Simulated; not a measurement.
# Which axis? Three views of CoTe₂

CoTe₂ in the orthorhombic space group Pnnm, with a = 5.342 Å, b = 6.314 Å and c = 3.925 Å. Cell and atoms were relaxed with PBE.

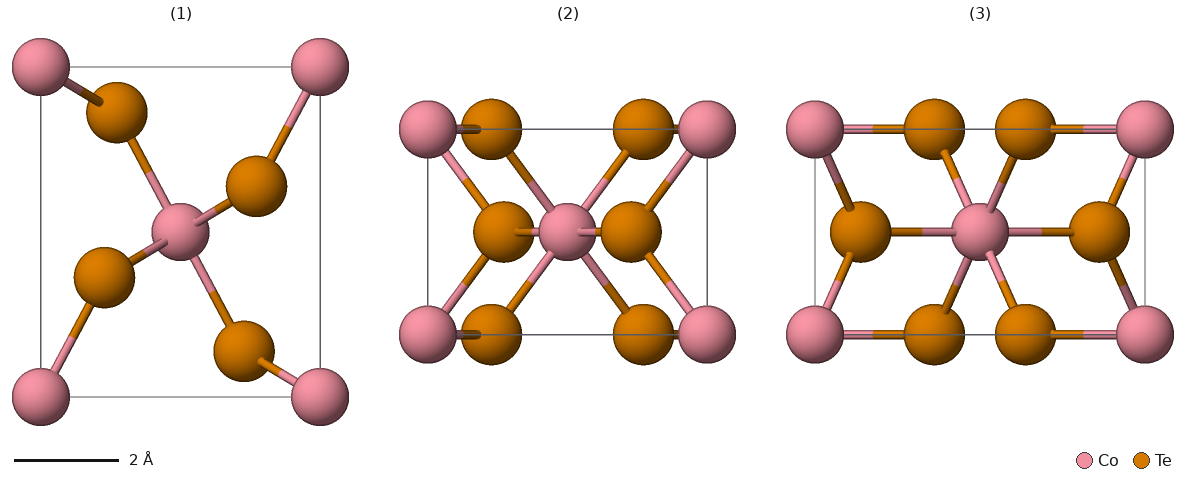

## Exercises

1. Panel (1) looks down which axis?
2. Panel (2) looks down which axis?
3. Panel (3) looks down which axis?

## Answers

1. Down c: its outline is spanned by a and b (5.34 by 6.31 Å), which the scale bar confirms.
2. Down b: its outline is spanned by a and c (5.34 by 3.93 Å), which the scale bar confirms.
3. Down a: its outline is spanned by b and c (6.31 by 3.93 Å), which the scale bar confirms.

Atoms that lie behind one another merge in such a view: the 15 balls drawn show at 11 places down a, 11 places down b and 9 places down c.

Measured cost: 4.2 min on 4 threads of Arm Neoverse V1, shared host (cell relaxation, PBE, spin-polarised, CoTe2, 6 atoms, k-mesh 6×6×8, cutoff 420 eV).
